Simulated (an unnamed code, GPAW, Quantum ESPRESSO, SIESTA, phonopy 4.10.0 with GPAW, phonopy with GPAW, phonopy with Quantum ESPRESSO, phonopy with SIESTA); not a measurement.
# CaS (Oldhamite): heat capacity C_V against temperature, fitted and tested on a withheld row

The database entry behind the starting cell differs from later determinations by our own check (0.1 to 0.3 % short, probably kX units), so it need not match the best structure at ambient conditions.

System: CaS (Oldhamite), 1 Ca and 1 S in the cell, space group Fm-3m. Cell as run: a = 3.942, b = 3.942, c = 3.942 Å, angles 60.0, 60.0, 60.0°, 2 atoms.

Method: DFT LDA, scalar-relativistic, plane waves, GPAW PAW setups (phonopy 4.10.0 with GPAW 26.7.0). Settings shared by all rows: cutoff 500 eV, smearing width 0.01 eV, 4×4×4 k-mesh, own relaxed cell on, 2×2×2 supercell, displacement 0.01 Å, n displaced cells 2. These are harmonic frequencies at zero temperature: anharmonic shifts and linewidths and thermal expansion are left out. The q mesh stands for a supercell only 7.9 Å across, so branches between the solved wavevectors are rough.

Harmonic thermodynamic functions per atom, summed by phonopy over a mesh off the zone centre; melting is ignored.

Results; the value marked ? is withheld:

| temperature (K) | heat capacity C_V (J/mol-atom/K) |
| --- | --- |
| 0 | 0.00 |
| 50 | 3.52 |
| 100 | 12.78 |
| 200 | 20.69 |
| 300 | 22.91 |
| 400 | ? |
| 500 | 24.18 |
| 600 | 24.41 |
| 700 | 24.55 |
| 800 | 24.64 |
| 900 | 24.70 |
| 1000 | 24.75 |

Fit the rows given and predict the heat capacity C_V at temperature = 400 K.

**Law.** At high temperature the harmonic heat capacity approaches 3R as C_V = 3R (1 − Θ²/20T² + b/T⁴), a parabola in 1/T², with Θ the second-moment Debye temperature. Only rows above 0.85 × 3R are used. In symbols, C_V = c0 + c1 w + c2 w², w = 10⁴/T², with heat capacity C_V in J/mol-atom/K.

**Fit.** Least squares on 7 rows gives c0 = 24.9413, c1 = -19.437 and c2 = 10.3942.

| temperature (K) | w | computed | fit | computed − fit |
| --- | --- | --- | --- | --- |
| 300 | 0.11111 | 22.91 | 22.910 | 0.000 |
| 500 | 0.04 | 24.18 | 24.180 | 0.000 |
| 600 | 0.027778 | 24.41 | 24.409 | 0.001 |
| 700 | 0.020408 | 24.55 | 24.549 | 0.001 |
| 800 | 0.015625 | 24.64 | 24.640 | 0.000 |
| 900 | 0.012346 | 24.70 | 24.703 | -0.003 |
| 1000 | 0.01 | 24.75 | 24.748 | 0.002 |

The intercept, 24.94, stands against 3R = 24.94 J/(mol K). From the linear term, Θ = √(−20 × 10⁴ c1 / c0) = 395 K.

**Prediction.** At temperature = 400 K, w = 0.0625, so the law predicts 23.767 J/mol-atom/K. The computed value is 23.77 J/mol-atom/K, within one unit of its last digit of the prediction. The row lies between fitted rows, so this is an interpolation. The miss is of the size of the rounding of the printed values.

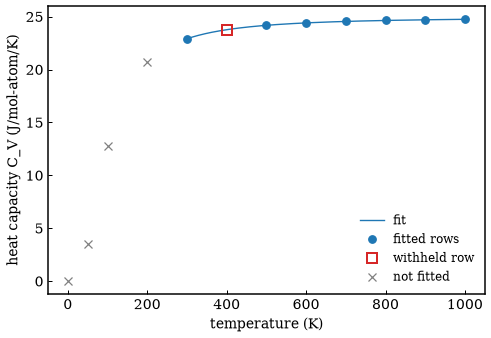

The rows, the fitted law and the withheld row.

Run time: 3.6 min on 4 MPI ranks of Arm Neoverse V2, shared host (GPAW, forces on displaced supercells, LDA, CaS, 2 atoms in the unit cell, k-mesh 4×4×4, supercell 2×2×2).

[Hosts, paths, dates, database ids (printed as entryN), source tags and the programs' standing remarks are cut or masked in the printed files.]

[This study's Quantum ESPRESSO runs used version 7.5.]
